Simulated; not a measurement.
# LaCrO3: the spin model worked by hand

Task: from a short table of exchange couplings for LaCrO3, derive the molecular field and what follows from it.

Main program and level: unnamed code; PBEsol with U = 3.5 eV on Cr d; plane-wave spin-polarised DFT, collinear, default PAW files, exchange couplings from one run's states.

**Measured values to reproduce.**

“Emergent room-temperature ferroelectricity in spark-plasma sintered DyCrO3 and LaCrO3” (2023, arxiv:2305.11546) reports for LaCrO3, orthorhombic perovskite, by SQUID magnetometry (solid-state synthesized): ordering temperature (Neel temperature) about 290 K.

In doubt: warnings of the run leave room for a lower electronic state (in some of the runs), so energies may not be the lowest and differences between runs may mislead; couplings from runs with rigid moments are approximate, which bears on exchange couplings and what follows from them.

### 1. The starting structure

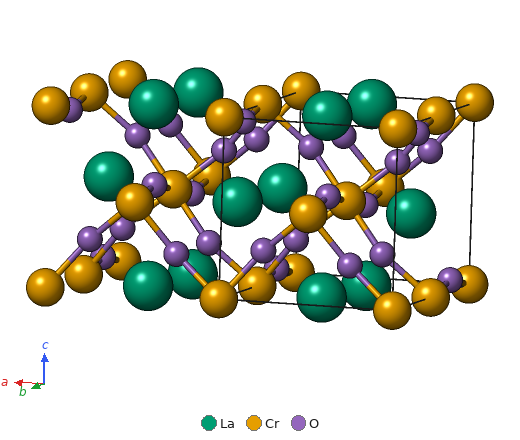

The starting structure, seen from a free direction (lanthanum teal, chromium orange, oxygen purple). 2×1×1 cells are drawn. Some periodic images of atoms are drawn too.

### 2. What the run gave

Contents of input.yaml:

```yaml
crystal:
  lattice:
    - [5.4759, 0.0, 0.0]
    - [0.0, 7.7585, 0.0]
    - [0.0, 0.0, 5.5133]
  atoms:
    - { symbol: La, position: [0.982, 0.25, 0.5029] }
    - { symbol: La, position: [0.018, 0.75, 0.4971] }
    - { symbol: La, position: [0.518, 0.75, 0.0029] }
    - { symbol: La, position: [0.482, 0.25, 0.9971] }
    - { symbol: Cr, position: [0.0, 0.0, 0.0], spin: 2.3 }
    - { symbol: Cr, position: [0.0, 0.5, 0.0], spin: -2.3 }
    - { symbol: Cr, position: [0.5, 0.0, 0.5], spin: -2.3 }
    - { symbol: Cr, position: [0.5, 0.5, 0.5], spin: 2.3 }
    - { symbol: O, position: [0.5007, 0.25, 0.4406] }
    - { symbol: O, position: [0.4993, 0.75, 0.5594] }
    - { symbol: O, position: [0.9993, 0.75, 0.9406] }
    - { symbol: O, position: [0.0007, 0.25, 0.0594] }
    - { symbol: O, position: [0.7312, 0.0376, 0.7751] }
    - { symbol: O, position: [0.2688, 0.5376, 0.2249] }
    - { symbol: O, position: [0.7688, 0.9624, 0.2751] }
    - { symbol: O, position: [0.2312, 0.4624, 0.7249] }
    - { symbol: O, position: [0.2688, 0.9624, 0.2249] }
    - { symbol: O, position: [0.7312, 0.4624, 0.7751] }
    - { symbol: O, position: [0.2312, 0.0376, 0.7249] }
    - { symbol: O, position: [0.7688, 0.5376, 0.2751] }
magnetization:
  spin_polarized: true
kpoints:
  mp_grid: { grid: [4, 4, 4] }
  band_path:
    path:
      - [0.0, 0.0, 0.0]
      - [0.5, 0.0, 0.0]
      - [0.5, 0.5, 0.0]
      - [0.0, 0.0, 0.0]
      - [0.0, 0.0, 0.5]
      - [0.5, 0.5, 0.5]
      - [0.0, 0.5, 0.0]
    npoints: 11
hamiltonian:
  xc: pbesol
  hubbard:
    sites: [{ species: Cr, l: d, u_eff: 3.5, starting_ns: occupation_matrices }]
    projectors: ortho-atomic
scf:
  occupations: { method: fermi_dirac, width: 0.1 }
  lower_state_search: "off"
output:
  write_bands: true
  eigenstates:
    nscf_kmesh: { grid: [6, 4, 6] }
    top_band: c172
    exchange_couplings: { magnetic: [{ species: Cr }] }
checkpoint:
  read: ground.run
```

Launch:

```bash
$ dft run input.yaml --threads 32 --pin off --max-ram 92160MiB --backend cuda --events-out ev --progress --plain --runs-dir out --max-vram 78GiB
```

Numbers of over 12 decimals in the logs are rounded to 6 here.

Log:

```text
Warning: checkpoint.read: this deck types DFT+U occupations (hamiltonian.hubbard.sites[].starting_ns) that are not shown to be those of the saved run. The run lays them and its moments on the saved charge alone, without the saved matrices and orbitals. Where it can, it adopts starting moments for atoms that the deck gives none. It can end on another state than the saved one. A deck that types no starting_ns takes the saved state as far as its other differences allow
[...]
k-point 29 ↓: bands = ["-59.4332", "-59.4332", "-56.5018", "-56.5018", "-30.9108", "-30.9108", "-30.8972", "-30.8972", "-30.8927", "-30.8927", "-28.0562", "-28.0562", "-28.0245", "-28.0245", "-28.0173", "-28.0173", "-18.1291", "-18.1291", "-18.1278", "-18.1278", "-5.7065", "-5.7065", "-5.6962", "-5.6962", "-4.7793", "-4.7793", "-4.7709", "-4.7709", "-4.2331", "-4.2331", "-4.2240", "-4.2240", "-1.6793", "-1.6793", " [...]
Occupation matrices written to <dir>
[key lines of the parts left out:]
SCF converged after 12 iterations
```

Wall time 39 s (1 × NVIDIA GB200 with 32 threads of Arm Neoverse V2, shared host); peak memory 5.4 GiB; 5.5 min of CPU time.

This run about the antiferromagnetic state, at constrained moments, gave the couplings below. The convention is E = −Σ J_ij e_i·e_j over ordered pairs of unit vectors, so every pair counts twice and J > 0 favours parallel moments. The Cr atoms that carry the moments see the same couplings, so one of them stands for all; s is +1 for neighbours whose moment is parallel in this state and −1 for opposed ones.

| distance (Å) | neighbours z | s | J (meV) |
| --- | --- | --- | --- |
| 3.88 | 2 | -1 | -7.04 |
| 3.89 | 4 | -1 | -6.12 |
| 5.48 | 2 | +1 | -0.221 |
| 5.49 | 8 | +1 | -0.18 |

Shells beyond 5.49 Å are left out: from this cut on the running sum stays, over the next shells, within 2.5 % of the sum out to 8.7 Å, so closeness to the program's value is partly built in; the exercise shows the formula.

### 3. Mean-field temperature

Replace the neighbours of one spin by their thermal mean, ⟨e_j⟩ = s_j m ẑ. Since each pair enters the energy twice, the spin feels E = −h e_z with h = 2 J₀ m and J₀ = Σ z s J. A classical unit vector in this field has m = L(h/k_BT), and the Langevin function starts as L(x) ≈ x/3. A solution with m ≠ 0 first appears where 2 J₀/(3 k_BT) = 1.

| distance (Å) | z × s × J | term (meV) | running J₀ (meV) | 2 J₀/3k_B (K) |
| --- | --- | --- | --- | --- |
| 3.88 | 2 × (-1) × (-7.04) | 14.1 | 14.1 | 109 |
| 3.89 | 4 × (-1) × (-6.12) | 24.5 | 38.6 | 298 |
| 5.48 | 2 × (+1) × (-0.221) | -0.442 | 38.1 | 295 |
| 5.49 | 8 × (+1) × (-0.18) | -1.44 | 36.7 | 284 |

With k_B = 0.08617 meV/K: T = 2 × 36.68 / (3 × 0.08617) = 284 K. The program, summing all shells, gives 285 K.

### 4. Energies of other orders

The energy of a collinear order is −Σ z s J a spin, with the signs s of that order. Summed by program over every pair out to 8.7 Å, against the free energies of self-consistent runs at a smearing of 0.1 eV (meV a magnetic atom, above «antiferro +−−+»; q in fractions of the reciprocal vectors of the smallest cell):

| typed order | from the couplings | self-consistent | largest moment (μB) |
| --- | --- | --- | --- |
| antiferro ++−− | 25.6 | 24.2 | 2.35 |
| antiferro q=(1/2,0,0) +−+−+−−+ | 36.9 | 34.8 | 2.35 |
| antiferro +−+− | 46.0 | 44.0 | 2.36 |
| ferro ++++ | 77.3 | 73.1 | 2.36 |

### 5. What came out

```yaml
j0_from_the_table: 36.7 meV
mean_field_temperature_by_hand: 284 K
mean_field_temperature_of_the_program: 285 K
```

What this shows: The table gives J₀ = 36.7 meV and a mean-field temperature of 284 K, 0.57 % from the program's value. Summed by distance, the neighbours at 3.89 Å support the order most, with 24.5 meV. The negative terms, 2 of 4, work against the order and lower J₀ by 1.88 meV together. The couplings miss the energies of the other orders by up to 6 %; leaving out the last 1 Å of pairs moves the sums by up to 0.483 meV. Fluctuations lower the estimate: 185 K by Tyablikov, against 285 K in mean field. Possible causes of the miss against experiment: the U used is a customary value (see the range over U); classical spins order lower than quantum ones.

What this leaves open: The temperatures are classical; the common factor (S+1)/S = 1.7 would raise each of them, so which level comes nearest to experiment can rest on a cancellation. In sibling runs with other settings (the kind of rotation, the Hubbard U, the functional and Hund's J; 1 of 6 at rigid moments) the mean-field temperature, where this order stays the lowest by its couplings, runs from 243 to 497 K. This exercise is set only for crystals whose listed pairs give the program's mean-field value within 4 %, so that agreement is no test of the method. Temperatures are for classical spins of fixed length. The cell is a database entry; whether it is the phase that this substance takes at low temperature was not checked, so the results belong to this structure alone. The program's own search for lower states was off in the run that this rests on.

Computed beside measured:

| quantity | measured | mean field, by hand | Tyablikov |
| --- | --- | --- | --- |
| ordering temperature (K) | 290 | 284 (-2.2 %) | 185 (-36.3 %) |

Measured values from arxiv:2305.11546 (2023).

How well it matches: For the ordering temperature, of the levels listed nearest comes mean field, by hand (-2.2 %) and farthest Tyablikov (-36.3 %). No cell relaxation is part of this session.

[Logs and program files are shortened in this print: banners, set-up blocks, solver, clock and traceback lines can be left out without a mark of their own.]

[Logs are printed without paths, hosts, clocks, repeated set-up lines and the standing remarks that a program may print on its own settings, such as how far it seeks lower states.]

[Hosts, paths, dates, database ids (printed as entryN), source tags and the programs' standing remarks are cut or masked in the printed files.]

[Where a cell is said to come from a database of computed structures, the database is the Materials Project.]
